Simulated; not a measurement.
# Li interstitial in AlAs: how the atoms around it move

A Li interstitial in AlAs, a crystal with space group F4̄3m: neutral, in a supercell of 55 atoms whose total spin moment was set to 1 μB. The atoms were relaxed with r²SCAN.

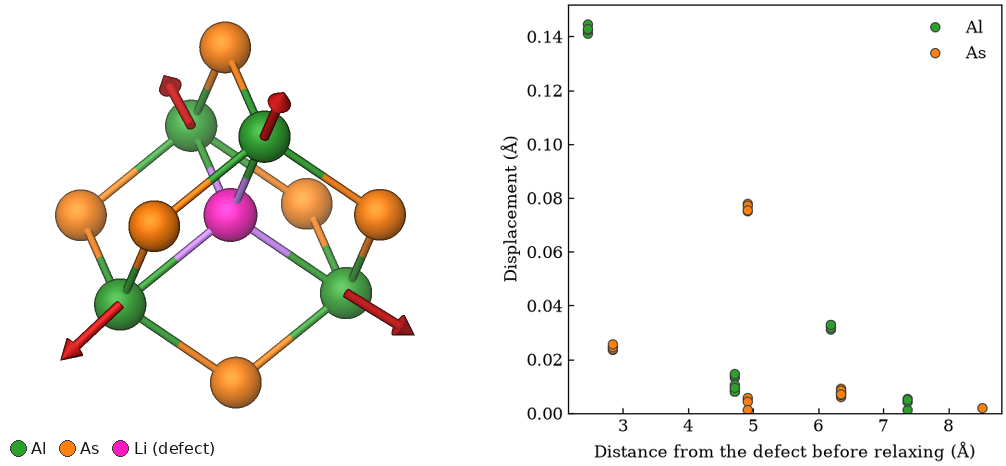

Left: the surroundings of the defect before relaxing, with arrows 10 times as long as the displacements. Right: how far each other atom moves.

The nearest neighbours of the Li atom are four Al. Their distance from it grows from 2.46 to 2.60 Å on average. The largest displacement of another atom is 0.14 Å; beyond 6.0 Å, half the shortest distance between a defect and its periodic image, no atom moves by more than 0.04 Å.

Run time: 22 min on 4 threads of Arm Neoverse V2, shared host (relaxation of atoms, r2SCAN, spin-polarised, LiAl27As27, 55 atoms, k-mesh 2×2×2, cutoff 500 eV).
